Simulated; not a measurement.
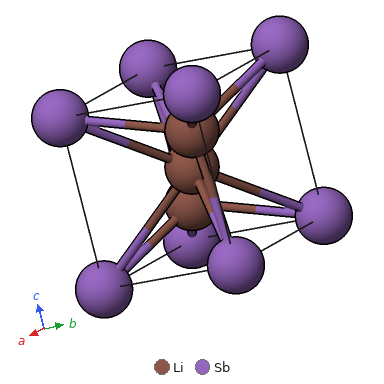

System: Li₃Sb, space group Fm-3m (No. 225). The picture shows the cell.

Input of the run:
```
crystal:
  lattice:
    - [0.0, 3.2712371042, 3.2712371042]
    - [3.2712371042, 0.0, 3.2712371042]
    - [3.2712371042, 3.2712371042, 0.0]
  atoms:
    - { symbol: Li, position: [0.5, 0.5, 0.5] }
    - { symbol: Li, position: [0.75, 0.75, 0.75] }
    - { symbol: Li, position: [0.25, 0.25, 0.25] }
    - { symbol: Sb, position: [0.0, 0.0, 0.0] }
kpoints:
  mp_grid: { grid: [6, 6, 6] }
hamiltonian:
  xc: pbe
scf:
  occupations: { method: fixed }
dielectric: {}
```

Launched with:
```bash
dft run input.yaml --threads 2 --pin off --max-ram 18432MiB --backend cpu --events-out ev --progress --plain --runs-dir out
```

How it was computed, with an electronic-structure code: Born effective charges by linear response at the zone centre, in units of the proton charge, Cartesian axes of the given cell; DFT, PBE, plane waves, PAW. Level: PBE, no spin polarisation.

periodic directions 3; potentials PAW; wave cutoff 420 eV; k mesh 6×6×6.

Predict the mean Born effective charge of each atom. The cases: Li 1; Li 2; Li 3; Sb.

The largest in size is that of Sb, −2.89 e, and the charges add up to 0.00 e. The charges are isotropic.

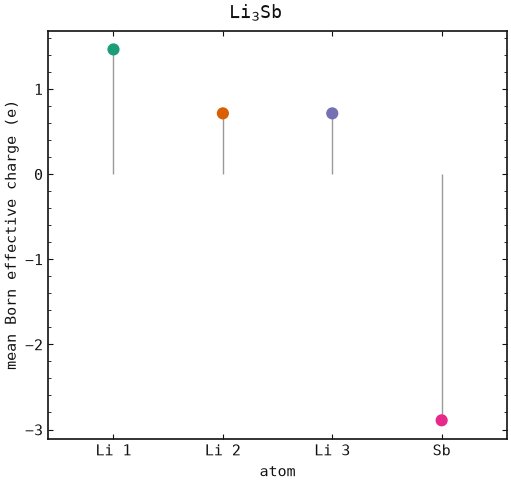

Timing: the run behind this (4 atoms in its input) took 13 s of wall time on 2 threads of AMD EPYC 7R13 (Zen 3), with a peak memory of 0.61 GiB. The host was shared, so the time is rough. The program was a development build.
